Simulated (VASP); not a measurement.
# Which magnetic order does EuAl2Ge2 take?, part 2 of 4

Wanted: the lowest of several collinear orders of EuAl2Ge2. The start is a cell from a database of measured crystal structures.

VASP 6.6.1, plane waves and PAW; the level of theory is named at each step.

So far. Step 2 (Magnetic order, 5 atoms, start order ferro): The largest moment at the end is 6.72 μB, and the moments of the cell sum to 7.02 μB.

### 3. Magnetic order, 10 atoms, start order antiferro q=(0,1/2,0)

This step: PBE, DFT+U (Eu f 6 eV), spin-polarised, from moments of both signs; plane waves and PAW (Eu, Al, Ge_d) (VASP 6.6.1).

System of this step: EuAl2Ge2. Symmetry: P-3m1, No. 164, trigonal system. Conventional cell: a = 4.214 Å, b = 4.214 Å, c = 7.320 Å, α = 90.00°, β = 90.00°, γ = 120.00°. Eu has 6 Ge at 3.13 Å nearest. Nearest to Al lie 4 Ge at 2.53 to 2.71 Å. Nearest to Ge lie 4 Al at 2.53 to 2.71 Å and 3 Eu at 3.13 Å. Farther neighbours are not listed.

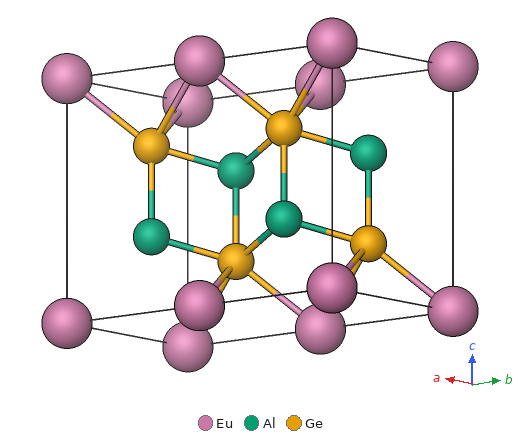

The cell of this step (europium pink, aluminium teal, germanium orange). Bonds to atoms that aren't drawn are left out. Some periodic images of atoms are drawn too.

INCAR

```
SYSTEM = EuAl2Ge2
PREC = Accurate
ENCUT = 420
EDIFF = 1E-06
NELM = 150
ISMEAR = -1
SIGMA = 0.05
LREAL = .FALSE.
ALGO = Normal
GGA = PE
NBANDS = 63
ISPIN = 2
MAGMOM = 7 -7 0 0 0 0 0 0 0 0
LDAU = .TRUE.
LDAUTYPE = 2
LDAUL = 3 -1 -1
LDAUU = 6 0 0
LDAUJ = 0 0 0
LDAUPRINT = 1
LASPH = .TRUE.
LMAXMIX = 6
AMIX = 0.2
BMIX = 1E-04
AMIX_MAG = 0.8
BMIX_MAG = 1E-04
LORBIT = 11
LWAVE = .FALSE.
LCHARG = .TRUE.
KPAR = 4
```

POSCAR

```
EuAl2Ge2
1.0
    4.2140000000      0.0000000000      0.0000000000
   -4.2140000000      7.2988621030      0.0000000000
    0.0000000000      0.0000000000      7.3200000000
Eu Al Ge
2 4 4
Direct
    0.0000000000      0.0000000000      0.0000000000
    0.0000000000      0.5000000000      0.0000000000
    0.3333333333      0.3333333334      0.6383000000
    0.3333333333      0.8333333333      0.6383000000
    0.6666666667      0.1666666666      0.3617000000
    0.6666666667      0.6666666666      0.3617000000
    0.3333333333      0.3333333334      0.2684000000
    0.3333333333      0.8333333333      0.2684000000
    0.6666666667      0.1666666666      0.7316000000
    0.6666666667      0.6666666666      0.7316000000
```

KPOINTS

```
Automatic mesh
0
Gamma
10 5 6
0 0 0
```

Potentials, in the order of the species: Eu, Al and Ge_d (PBE family, release 64).

Started as:

```console
> mpirun -np 4 vasp_std
```

Log:

```text
[banner, memory and clock lines left out]
running    4 mpi-ranks, on    1 nodes
 distrk:  each k-point on    1 cores,    4 groups
 distr:  one band on    1 cores,    1 groups

 POSCAR found type information on POSCAR EuAlGe
 POSCAR found :  3 types and      10 ions
 LDA part: xc-table for (Slater+PW92), standard interpolation
 POSCAR, INCAR and KPOINTS ok, starting setup
 FFT: planning ... GRIDC
 FFT: planning ... GRID_SOFT
 FFT: planning ... GRID
 WAVECAR not read
 entering main loop
       N       E                     dE             d eps       ncg     rms          rms(c)
DAV:   1     0.104139544501E+04    0.10414E+04   -0.36283E+04 32668   0.460E+03
DAV:   2     0.262326940349E+03   -0.77907E+03   -0.72895E+03 33824   0.115E+03
DAV:   3    -0.472994798176E+01   -0.26706E+03   -0.25852E+03 32167   0.304E+02
DAV:   4    -0.409709397164E+02   -0.36241E+02   -0.35762E+02 39240   0.116E+02
DAV:   5    -0.458599514596E+02   -0.48890E+01   -0.48680E+01 46432   0.401E+01    0.126E+02
DAV:   6    -0.581431067717E+02   -0.12283E+02   -0.99359E+00 46936   0.275E+01    0.527E+01
DAV:   7    -0.585636667373E+02   -0.42056E+00   -0.69549E+00 48072   0.289E+01    0.628E+01
DAV:   8    -0.585771077043E+02   -0.13441E-01   -0.85885E-01 44672   0.720E+00    0.268E+01
DAV:   9    -0.586169179288E+02   -0.39810E-01   -0.38473E-01 41656   0.551E+00    0.210E+01
DAV:  10    -0.585716008932E+02    0.45317E-01   -0.12231E-01 42047   0.535E+00    0.153E+01
DAV:  11    -0.585602426752E+02    0.11358E-01   -0.16516E-01 40015   0.578E+00    0.493E+00
DAV:  12    -0.585650172463E+02   -0.47746E-02   -0.57857E-02 43902   0.212E+00    0.338E+00
DAV:  13    -0.585633292378E+02    0.16880E-02   -0.17243E-02 41514   0.195E+00    0.113E+00
DAV:  14    -0.585637338006E+02   -0.40456E-03   -0.14181E-02 42134   0.599E-01    0.101E+00
DAV:  15    -0.585636515056E+02    0.82295E-04   -0.33781E-03 37882   0.371E-01    0.267E-01
DAV:  16    -0.585637244929E+02   -0.72987E-04   -0.21418E-03 41763   0.335E-01    0.282E-01
DAV:  17    -0.585637849978E+02   -0.60505E-04   -0.68322E-04 39607   0.164E-01    0.841E-02
DAV:  18    -0.585638153475E+02   -0.30350E-04   -0.30773E-04 39914   0.126E-01    0.561E-02
DAV:  19    -0.585638273002E+02   -0.11953E-04   -0.13317E-04 38057   0.830E-02    0.636E-02
DAV:  20    -0.585638327211E+02   -0.54209E-05   -0.57068E-05 37464   0.587E-02    0.164E-02
DAV:  21    -0.585638343899E+02   -0.16688E-05   -0.19988E-05 33599   0.352E-02    0.210E-02
DAV:  22    -0.585638348196E+02   -0.42971E-06   -0.48862E-06 23832   0.286E-02
   1 F= -.58563835E+02 E0= -.58557936E+02  d E =-.117983E-01  mag=    -0.0000
```

Run time: 18 min. Hardware: 4 MPI ranks of AMD EPYC 7R43, shared host; peak memory 5.3 GiB.

From OUTCAR (step 3):

```text
  LATTYP: Found a simple orthorhombic cell.
 ALAT       =     4.2140000000
 B/A-ratio  =     1.7320508075
 C/A-ratio  =     1.7370669198

 Subroutine GETGRP returns: Found  4 space group operations
 (whereof  4 operations were pure point group operations)

The static configuration has the point symmetry C_2h.

 Found     96 irreducible k-points:

   k-points           NKPTS =     96   k-points in BZ     NKDIM =     96   number of bands    NBANDS=     63

   dimension x,y,z NGX =    28 NGY =   56 NGZ =   50
   dimension x,y,z NGXF=    56 NGYF=  112 NGZF=  100

   ENCUT  =  420.0 eV  30.87 Ry    5.56 a.u.   7.04 14.08 12.23*2*pi/ulx,y,z

   NELECT =     102.0000    total number of electrons

atom =   1  type =  1  l = 3

 onsite density matrix

spin component  1

  0.9713 -0.0000 -0.0001 -0.0011  0.0000  0.0001 -0.0000
 -0.0000  0.9714  0.0000 -0.0000  0.0027 -0.0000 -0.0003
 -0.0001  0.0000  0.9720 -0.0000 -0.0000  0.0022  0.0000
 -0.0011 -0.0000 -0.0000  0.9738  0.0000 -0.0000  0.0000
  0.0000  0.0027 -0.0000  0.0000  0.9713  0.0000  0.0004
  0.0001 -0.0000  0.0022 -0.0000  0.0000  0.9717 -0.0000
 -0.0000 -0.0003  0.0000  0.0000  0.0004 -0.0000  0.9760

spin component  2

  0.0008 -0.0000  0.0000  0.0006  0.0000 -0.0000 -0.0000
 -0.0000  0.0017 -0.0000 -0.0000 -0.0002  0.0000  0.0000
  0.0000 -0.0000  0.0009 -0.0000  0.0000 -0.0002  0.0000
  0.0006 -0.0000 -0.0000  0.0008  0.0000 -0.0000 -0.0000
  0.0000 -0.0002  0.0000  0.0000  0.0009 -0.0000  0.0000
 -0.0000  0.0000 -0.0002 -0.0000 -0.0000  0.0017 -0.0000
 -0.0000  0.0000  0.0000 -0.0000  0.0000 -0.0000  0.0005

 occupancies and eigenvectors

  o =  0.0002  v =  0.0000  0.0000  0.0000  0.0000  0.0000  0.0000  0.0000 -0.7021  0.0000  0.0102  0.7120  0.0000  0.0003 -0.0000      0.0000  0.0000  0.0000  0.0000  0.0000  0.0000  0.0000  0.0000  0.0000  0.0000  0.0000  0.0000  0.0000  0.0000
  o =  0.0005  v =  0.0000  0.0000  0.0000  0.0000  0.0000  0.0000  0.0000  0.0000 -0.0153 -0.0000  0.0000 -0.0459  0.0000  0.9988      0.0000  0.0000  0.0000  0.0000  0.0000  0.0000  0.0000  0.0000  0.0000  0.0000  0.0000  0.0000  0.0000  0.0000
  o =  0.0009  v =  0.0000  0.0000  0.0000  0.0000  0.0000  0.0000  0.0000  0.0000  0.2710  0.0000 -0.0000  0.9614  0.0000  0.0484      0.0000  0.0000  0.0000  0.0000  0.0000  0.0000  0.0000  0.0000  0.0000  0.0000  0.0000  0.0000  0.0000  0.0000
  o =  0.0009  v =  0.0000  0.0000  0.0000  0.0000  0.0000  0.0000  0.0000 -0.0110 -0.0000 -0.9681  0.0031  0.0000 -0.2504 -0.0000      0.0000  0.0000  0.0000  0.0000  0.0000  0.0000  0.0000  0.0000  0.0000  0.0000  0.0000  0.0000  0.0000  0.0000
  o =  0.0014  v =  0.0000  0.0000  0.0000  0.0000  0.0000  0.0000  0.0000  0.7109  0.0000 -0.0186  0.7013 -0.0000  0.0494 -0.0000      0.0000  0.0000  0.0000  0.0000  0.0000  0.0000  0.0000  0.0000  0.0000  0.0000  0.0000  0.0000  0.0000  0.0000
  o =  0.0018  v =  0.0000  0.0000  0.0000  0.0000  0.0000  0.0000  0.0000 -0.0390 -0.0000 -0.2497 -0.0352  0.0000  0.9669 -0.0000      0.0000  0.0000  0.0000  0.0000  0.0000  0.0000  0.0000  0.0000  0.0000  0.0000  0.0000  0.0000  0.0000  0.0000
  o =  0.0018  v =  0.0000  0.0000  0.0000  0.0000  0.0000  0.0000  0.0000 -0.0000  0.9625 -0.0000 -0.0000 -0.2714  0.0000  0.0023      0.0000  0.0000  0.0000  0.0000  0.0000  0.0000  0.0000  0.0000  0.0000  0.0000  0.0000  0.0000  0.0000  0.0000
  o =  0.9686  v = -0.0000  0.6977  0.0000 -0.0000 -0.7135  0.0000  0.0638  0.0000  0.0000  0.0000  0.0000  0.0000  0.0000  0.0000      0.0000  0.0000  0.0000  0.0000  0.0000  0.0000  0.0000  0.0000  0.0000  0.0000  0.0000  0.0000  0.0000  0.0000
  o =  0.9696  v = -0.1119  0.0000 -0.6745 -0.0321 -0.0000  0.7290  0.0000  0.0000  0.0000  0.0000  0.0000  0.0000  0.0000  0.0000      0.0000  0.0000  0.0000  0.0000  0.0000  0.0000  0.0000  0.0000  0.0000  0.0000  0.0000  0.0000  0.0000  0.0000
  o =  0.9709  v =  0.9274  0.0000 -0.0700  0.3555 -0.0000  0.0933  0.0000  0.0000  0.0000  0.0000  0.0000  0.0000  0.0000  0.0000      0.0000  0.0000  0.0000  0.0000  0.0000  0.0000  0.0000  0.0000  0.0000  0.0000  0.0000  0.0000  0.0000  0.0000
  o =  0.9740  v =  0.0000 -0.7160 -0.0000 -0.0000 -0.6975 -0.0000  0.0299  0.0000  0.0000  0.0000  0.0000  0.0000  0.0000  0.0000      0.0000  0.0000  0.0000  0.0000  0.0000  0.0000  0.0000  0.0000  0.0000  0.0000  0.0000  0.0000  0.0000  0.0000
  o =  0.9740  v =  0.0571  0.0000 -0.7297 -0.1163  0.0000 -0.6714 -0.0000  0.0000  0.0000  0.0000  0.0000  0.0000  0.0000  0.0000      0.0000  0.0000  0.0000  0.0000  0.0000  0.0000  0.0000  0.0000  0.0000  0.0000  0.0000  0.0000  0.0000  0.0000
  o =  0.9742  v = -0.3524  0.0000 -0.0881  0.9269  0.0000 -0.0948 -0.0000  0.0000  0.0000  0.0000  0.0000  0.0000  0.0000  0.0000      0.0000  0.0000  0.0000  0.0000  0.0000  0.0000  0.0000  0.0000  0.0000  0.0000  0.0000  0.0000  0.0000  0.0000
  o =  0.9760  v =  0.0000 -0.0232  0.0000 -0.0000  0.0665  0.0000  0.9975  0.0000  0.0000  0.0000  0.0000  0.0000  0.0000  0.0000      0.0000  0.0000  0.0000  0.0000  0.0000  0.0000  0.0000  0.0000  0.0000  0.0000  0.0000  0.0000  0.0000  0.0000

atom =   2  type =  1  l = 3

 onsite density matrix

spin component  1

  0.0008  0.0000  0.0000  0.0006 -0.0000 -0.0000 -0.0000
  0.0000  0.0017 -0.0000 -0.0000 -0.0002  0.0000  0.0000
  0.0000 -0.0000  0.0009 -0.0000  0.0000 -0.0002  0.0000
[...]
o =  0.9740  v =  0.0000  0.0000  0.0000  0.0000  0.0000  0.0000  0.0000  0.0000  0.7160  0.0000 -0.0000  0.6975  0.0000 -0.0299      0.0000  0.0000  0.0000  0.0000  0.0000  0.0000  0.0000  0.0000  0.0000  0.0000  0.0000  0.0000  0.0000  0.0000
  o =  0.9740  v =  0.0000  0.0000  0.0000  0.0000  0.0000  0.0000  0.0000  0.0571  0.0000 -0.7297 -0.1163  0.0000 -0.6714 -0.0000      0.0000  0.0000  0.0000  0.0000  0.0000  0.0000  0.0000  0.0000  0.0000  0.0000  0.0000  0.0000  0.0000  0.0000
  o =  0.9742  v =  0.0000  0.0000  0.0000  0.0000  0.0000  0.0000  0.0000 -0.3524  0.0000 -0.0881  0.9269  0.0000 -0.0948 -0.0000      0.0000  0.0000  0.0000  0.0000  0.0000  0.0000  0.0000  0.0000  0.0000  0.0000  0.0000  0.0000  0.0000  0.0000
  o =  0.9760  v =  0.0000  0.0000  0.0000  0.0000  0.0000  0.0000  0.0000  0.0000 -0.0232  0.0000 -0.0000  0.0665  0.0000  0.9975      0.0000  0.0000  0.0000  0.0000  0.0000  0.0000  0.0000  0.0000  0.0000  0.0000  0.0000  0.0000  0.0000  0.0000

 E-fermi :   4.9682

 spin component 1
 k-point     1 :       0.0000    0.0000    0.0000
  band No.  band energies     occupation
    ...
     45       3.7200      1.00000
     46       3.7366      1.00000
     47       3.7441      1.00000
     48       3.8163      1.00000
     49       4.7581      0.98524
     50       4.9835      0.42398
     51       5.2340      0.00488
     52       5.2376      0.00455
     53       5.7591      0.00000
     54       6.1570      0.00000
    ...

 k-point     2 :       0.1000    0.0000    0.0000
  band No.  band energies     occupation
    ...
     46       3.7409      1.00000
     47       3.7726      1.00000
     48       3.7772      1.00000
     49       4.3352      1.00000
     50       4.9267      0.69622
     51       5.1610      0.02068
     52       5.5560      0.00001
     53       6.0447      0.00000
     54       6.2772      0.00000
     55       7.0373      0.00000
    ...

 k-point     3 :       0.2000    0.0000    0.0000
  band No.  band energies     occupation
    ...
     47       3.7558      1.00000
     48       3.7910      1.00000
     49       3.8678      1.00000
     50       4.4072      0.99999
     51       4.7175      0.99339
     52       5.7405      0.00000
     53       6.7993      0.00000
     54       6.9776      0.00000
     55       7.2024      0.00000
     56       7.3681      0.00000
    ...

 k-point     4 :       0.3000    0.0000    0.0000
  band No.  band energies     occupation
    ...
     47       3.7489      1.00000
     48       3.7923      1.00000
     49       3.8244      1.00000
     50       3.9996      1.00000
     51       4.1459      1.00000
     52       5.2397      0.00436
     53       6.8492      0.00000
     54       7.0159      0.00000
     55       7.3639      0.00000
     56       7.6250      0.00000
    ...

  Total        2.6678751      2.6939400     -0.3754765      0.0000000      0.0060739      0.0000000
  in kB       18.9852059     19.1706895     -2.6719759      0.0000000      0.0432235      0.0000000
  external PRESSURE =      11.8279732 kB  Pullay stress =       0.0000000 kB

  energy-cutoff  :      420.00
  volume of cell :      225.14
      direct lattice vectors                 reciprocal lattice vectors
     4.214000000  0.000000000  0.000000000     0.237304224  0.137007658  0.000000000
    -4.214000000  7.298862103  0.000000000     0.000000000  0.137007658  0.000000000
     0.000000000  0.000000000  7.320000000     0.000000000  0.000000000  0.136612022

 POSITION                                       TOTAL-FORCE (eV/Angst)
 -----------------------------------------------------------------------------------
      0.00000      0.00000      0.00000         0.000000     -0.000000     -0.000000
     -2.10700      3.64943      0.00000        -0.000000     -0.000000     -0.000000
     -0.00000      2.43295      4.67236        -0.000000     -0.001504     -0.423670
     -2.10700      6.08239      4.67236        -0.000000     -0.001504     -0.423670
      2.10700      1.21648      2.64764        -0.000000      0.001504      0.423670
      0.00000      4.86591      2.64764        -0.000000      0.001504      0.423670
     -0.00000      2.43295      1.96469         0.000000      0.000722      0.023864
     -2.10700      6.08239      1.96469         0.000000      0.000722      0.023864
      2.10700      1.21648      5.35531        -0.000000     -0.000722     -0.023864
      0.00000      4.86591      5.35531        -0.000000     -0.000722     -0.023864
 -----------------------------------------------------------------------------------
    total drift:                               -0.000000      0.000000      0.000000

  FREE ENERGIE OF THE ION-ELECTRON SYSTEM (eV)
  ---------------------------------------------------
  free  energy   TOTEN  =       -58.5638348196 eV

  energy  without entropy=      -58.5520364919  energy(sigma->0) =      -58.55793566

 total charge
# of ion       s       p       d       f       tot
--------------------------------------------------
    1        2.036   5.765   0.302   6.807  14.910
    2        2.036   5.765   0.302   6.807  14.910
    3        0.405   0.350   0.000   0.000   0.755
    4        0.405   0.350   0.000   0.000   0.755
    5        0.405   0.350   0.000   0.000   0.755
    6        0.405   0.350   0.000   0.000   0.755
    7        1.131   1.369   9.985   0.000  12.485
    8        1.131   1.369   9.985   0.000  12.485
    9        1.131   1.369   9.985   0.000  12.485
   10        1.131   1.369   9.985   0.000  12.485
--------------------------------------------------
tot         10.216  18.404  40.545  13.614  82.779

 magnetization (x)
# of ion       s       p       d       f       tot
--------------------------------------------------
    1       -0.012  -0.114   0.061   6.793   6.727
    2        0.012   0.114  -0.061  -6.793  -6.727
    3        0.000  -0.001   0.000   0.000  -0.001
    4       -0.000   0.001   0.000   0.000   0.001
    5       -0.000   0.001   0.000   0.000   0.001
    6        0.000  -0.001   0.000   0.000  -0.001
    7        0.002   0.002  -0.001   0.000   0.003
    8       -0.002  -0.002   0.001   0.000  -0.003
    9       -0.002  -0.002   0.001   0.000  -0.003
   10        0.002   0.002  -0.001   0.000   0.003
--------------------------------------------------
tot          0.000   0.000   0.000   0.000   0.000

[... 6 further parts left out ...]
```

The magnetic state follows from one typed start and may not be the lowest.

Numbers from this step:

| Quantity | Value |
| --- | --- |
| electrons | 102 |
| free energy (TOTEN) | -58.5638 eV |
| energy at zero smearing | -58.5579 eV |
| Fermi energy | 4.968 eV |

Spin moment in the PAW sphere by atom:

| atom | spin moment in the PAW sphere (μB) |
| --- | --- |
| Eu1 | 6.73 |
| Eu2 | -6.73 |
| Al3 | 0.00 |
| Al4 | 0.00 |
| Al5 | 0.00 |
| Al6 | 0.00 |
| Ge7 | 0.00 |
| Ge8 | 0.00 |
| Ge9 | 0.00 |
| Ge10 | 0.00 |

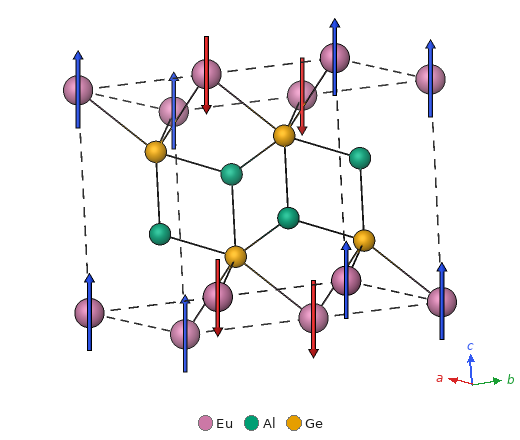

Spin moment in the PAW sphere as arrows, the longest 6.73 μB. Up and down stand for the sign. Arrows give size and sign along the axis of quantisation, drawn up and down the page. The two directions have two colours. Bonds to atoms that aren't drawn are left out. Some periodic images of atoms are drawn too.

Force by atom:

| atom | x (eV/Å) | y (eV/Å) | z (eV/Å) | size |
| --- | --- | --- | --- | --- |
| Eu1 | 0.000 | 0.000 | 0.000 | 0.000 |
| Eu2 | 0.000 | 0.000 | 0.000 | 0.000 |
| Al3 | 0.000 | -0.002 | -0.424 | 0.424 |
| Al4 | 0.000 | -0.002 | -0.424 | 0.424 |
| Al5 | 0.000 | 0.002 | 0.424 | 0.424 |
| Al6 | 0.000 | 0.002 | 0.424 | 0.424 |
| Ge7 | 0.000 | 0.001 | 0.024 | 0.024 |
| Ge8 | 0.000 | 0.001 | 0.024 | 0.024 |
| Ge9 | 0.000 | -0.001 | -0.024 | 0.024 |
| Ge10 | 0.000 | -0.001 | -0.024 | 0.024 |

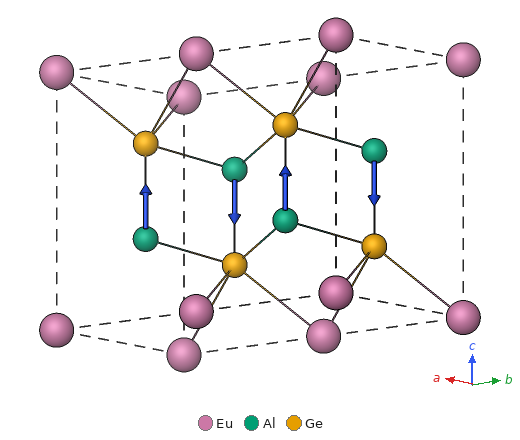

Force as arrows, the longest 0.424 eV/Å. Bonds to atoms that aren't drawn are left out. Some periodic images of atoms are drawn too.

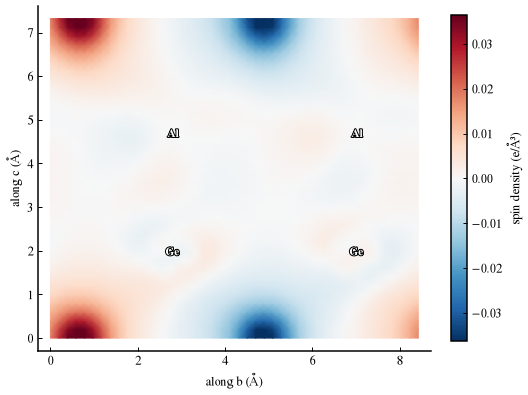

Spin density in the bc plane at fractional x = 0.333, with atoms of Al and Ge within 0.2 Å of it.

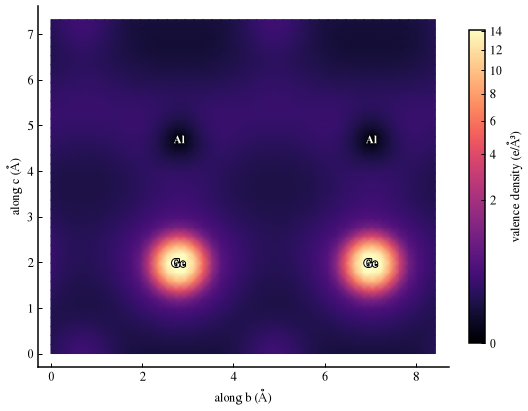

Valence density in the bc plane at fractional x = 0.333, with atoms of Al and Ge within 0.2 Å of it. It is the smooth field of the valence electrons, not physical close to the nuclei. The colour scale is stretched toward low values.

The largest moment at the end is 6.73 μB, and the moments of the cell sum to 0.00 μB.

(Continued in part 3 of 4.)

[Lines on the potential files, build, host, timing and source positions are cut from VASP's logs without a mark.]

[Logs are printed without paths, hosts, clocks, repeated set-up lines and the standing remarks that a program may print on its own settings, such as how far it seeks lower states.]

[Hosts, paths, dates, database ids (printed as entryN), source tags and the programs' standing remarks are cut or masked in the printed files.]

[Runs that stopped without an error message from VASP are left out.]

[In band tables of VASP the shares of atoms and orbitals are scaled to a sum of 1 inside the atoms' spheres.]
